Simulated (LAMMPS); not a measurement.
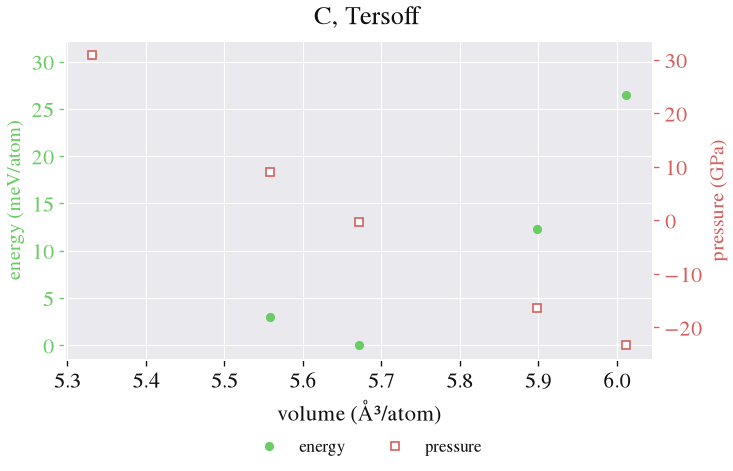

Plotted: energy and pressure against volume for C, space group Fd-3m (No. 227).

Cell as given: a = 2.522 Å, b = 2.522 Å, c = 2.522 Å, α = 60.00°, β = 60.00°, γ = 60.00°; 2 atoms.

Method: interatomic potential or force field; energies at scaled volumes of the given cell, shape and fractions fixed unless a setting frees them, counted from the fit's minimum, third-order Birch-Murnaghan fit (LAMMPS 22 Jul 2025 update 4).

| setting | value |
| --- | --- |
| method | Tersoff |
| potentials | SiC_Erhart Albe.tersoff |

The points at volume 5.4450 Å³/atom and 5.7853 Å³/atom are left out of the plot. What values does the calculation give there?

| volume (Å³/atom) | energy (meV/atom) | pressure (GPa) |
| --- | --- | --- |
| 5.4450 | 12.96 | 19.36 |
| 5.7853 | 3.32 | −8.83 |

The LAMMPS run behind this took 0.09 s (wall time) on one thread of Arm Neoverse V1. Command: `lmp -in in.lammps -log none -nocite`. The host was shared, so the time is rough.
